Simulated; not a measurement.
## Single-point calculation of CH$_{4}$ClO$_{2}$Sc

The run: single-point calculation of CH$_{4}$ClO$_{2}$Sc, multiplicity 5. Method and program: UKS B97/cc-pVTZ.

Some settings of this run were made unusual or wrong on purpose. The geometry comes from this level: PBE0-D4/def2-TZVP.

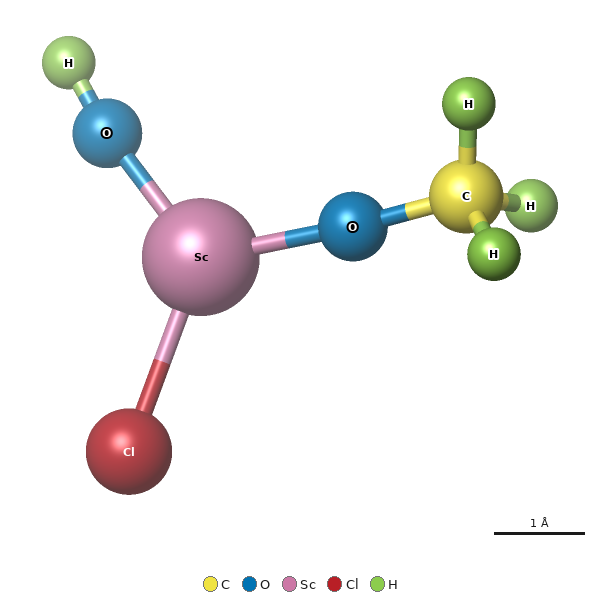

The input geometry (ball-and-stick view, seen at a tilt). Sticks mark near contacts.

The input:
```yaml
crystal:
  periodic: [false, false, false]
  atoms:
    - {symbol: C, position_ang: [1.008378, 1.195998, 0.964298]}
    - {symbol: O, position_ang: [0.226208, 0.460846, 0.084158]}
    - {symbol: Sc, position_ang: [-0.797109, -0.602729, -1.017363]}
    - {symbol: O, position_ang: [-1.220711, -2.328018, -0.493420]}
    - {symbol: Cl, position_ang: [-1.524972, 0.250618, -3.058926]}
    - {symbol: H, position_ang: [1.662191, 1.885519, 0.418668]}
    - {symbol: H, position_ang: [1.635591, 0.537608, 1.576338]}
    - {symbol: H, position_ang: [0.379198, 1.788387, 1.638269]}
    - {symbol: H, position_ang: [-1.368764, -3.188240, -0.112013]}
basis:
  gaussian: {orbitals: cc-pVTZ}
magnetization: {spin_polarized: true, initial_magnetization: 4}
hamiltonian: {xc: {name: B97}}
scf: {lower_state_search: off}
output: {forces: true}
```

Hardware: 4 threads of Intel Xeon @ 2.80GHz, 23 GiB of memory available, shared host.

Run as:
```bash
dft run in.yaml --threads 4 --pin off --events-out ev --progress --plain --max-ram 10444MiB
```

What the program printed:
```
Functional definition: B97
  name "B97"
  cite "Becke, J. Chem. Phys. 107, 8554 (1997) doi:10.1063/1.475007"
  parameter cx = 0.1943
  parameter cx0 = 0.8094
  parameter cx1 = 0.5073
  parameter cx2 = 0.7481
  parameter css0 = 0.1737
  parameter css1 = 2.3487
  parameter css2 = -2.4868
  parameter cos0 = 0.9454
  parameter cos1 = 0.7471
  parameter cos2 = -4.5961
  exchange = spin_sum(e_x_unif_s*poly(b97_u_x, cx0, cx1, cx2)) + cx*exact_x
  correlation = spin_sum(e_c_pw_same_spin*poly(b97_u_same, css0, css1, css2))
      + integral(e_c_pw_opposite_spin*poly(b97_u_opposite, cos0, cos1, cos2))
these checks for a lower state are left out or cut short: stability, starts, cluster_reference, orbital_swaps, neighbouring_geometries, increment
1549 factors; their error is unknown
mean field evaluation 1: about -38380.3426 eV, gradient 7.4e1 eV
mean field evaluation 2: about -37769.0746 eV, gradient 2.9e2 eV
mean field evaluation 4: about -38363.2645 eV, gradient 9.8e1 eV
mean field evaluation 8: about -38410.1267 eV, gradient 4.6e-1 eV
mean field evaluation 16: about -38410.2778 eV, gradient 2.0e-2 eV
mean field -38410.27782564 eV, -1411.5516746709 hartree, gradient 4.7e-6 eV, S^2 6.013719; 0 other end points of the search recorded, 0 dependent functions left out
the calculation of the forces begins
reference -38410.27792404 eV, -1411.5516782870 hartree; 34, 30 occupied and 214, 218 virtual orbitals, 1549 factors
Total energy: -38410.27792404 eV, -1411.5516782870 hartree
Atom 0 at     1.008378     1.195998     0.964298 Å, force    -1.331661     0.285344     0.044020 eV/Å
Atom 1 at     0.226208     0.460846     0.084158 Å, force     3.569864     2.923365     3.613024 eV/Å
Atom 2 at    -0.797109    -0.602729    -1.017363 Å, force    -1.315718    -0.535524    -1.573048 eV/Å
Atom 3 at    -1.220711    -2.328018    -0.493420 Å, force    -0.462561    -2.764851     1.053191 eV/Å
Atom 4 at    -1.524972     0.250618    -3.058926 Å, force    -0.871314     0.999570    -2.564396 eV/Å
Atom 5 at     1.662191     1.885519     0.418668 Å, force     0.326938    -0.169519    -0.310155 eV/Å
Atom 6 at     1.635591     0.537608     1.576338 Å, force     0.292686    -0.320005    -0.249046 eV/Å
Atom 7 at     0.379198     1.788387     1.638269 Å, force    -0.043510    -0.039471    -0.024299 eV/Å
Atom 8 at    -1.368764    -3.188240    -0.112013 Å, force    -0.164723    -0.378909     0.010709 eV/Å
Dipole moment:     0.494410     0.192445     0.677335 e Å
Checks for a lower state left out: stability, starts, cluster_reference, orbital_swaps, neighbouring_geometries, increment
```

Outcome:

| quantity | value |
| --- | --- |
| outcome | converged |
| total energy | −38410.2779 eV |
| ⟨S²⟩ | 6.014 |
| largest force (length of the vector) | 5.860 eV/Å |
| dipole moment | 4.13 D |
| wall time | 23 s (CPU time 84 s) |
| peak memory | 1 GiB |

What went wrong:

This input holds a deliberate fault: spin. The run converged all the same; its numbers are those of the faulty input and shouldn't be used.
